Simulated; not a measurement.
System: EuAg$_{2}$, space group Imma, 6 atoms in the cell.

```yaml
crystal:
  lattice:
    - [-2.37650, 3.74400, 4.08200]
    - [2.37650, -3.74400, 4.08200]
    - [2.37650, 3.74400, -4.08200]
  atoms:
    - { symbol: Eu, position: [0.29000, 0.04000, 0.25000] }
    - { symbol: Eu, position: [0.71000, 0.96000, 0.75000] }
    - { symbol: Ag, position: [0.89000, 0.33000, 0.56000] }
    - { symbol: Ag, position: [0.27000, 0.33000, 0.94000] }
    - { symbol: Ag, position: [0.11000, 0.67000, 0.44000] }
    - { symbol: Ag, position: [0.73000, 0.67000, 0.06000] }
```

Method: DFT, PBE, PAW with the program's default frozen-core files, scalar-relativistic, spin-polarised, 6×8×9 k mesh, 420 eV cutoff.

What will the band structure look like? The path is Γ–X–F2–Σ0–Γ–Y0–U0–X–Γ.

A metal: bands cross the Fermi level along this path. Bands cross the Fermi level on Γ–X, X–F2, F2–Σ0, Σ0–Γ, Γ–Y0, Y0–U0 and X–Γ, and not on U0–X. At X the nearest levels lie 0.34 eV below and 0.92 eV above the Fermi level. 11 bands within 1.5 eV of the Fermi level are narrower than 0.3 eV along the path; they lie between −0.6 and −0.3 eV and signal localised states.

The atoms aren't at rest in this cell (largest force 0.6 eV/Å), so the relaxed material can differ. The open f shell can settle in other states than this one. Spin-orbit coupling is left out, which matters for Eu.

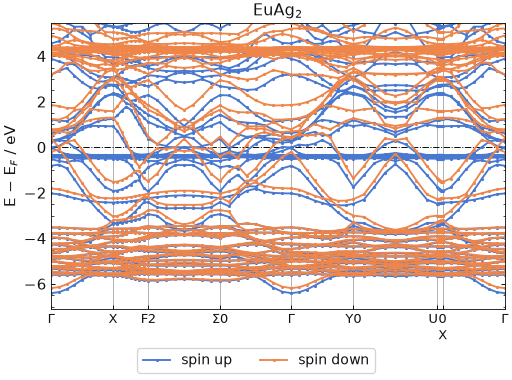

Band structure. Energies are counted from the Fermi level. The path runs straight from each named point to the next.

Timing: the run behind this (6 atoms in its input) took 4 min (wall time) on 2 threads (processor not recorded). The program was a development build.
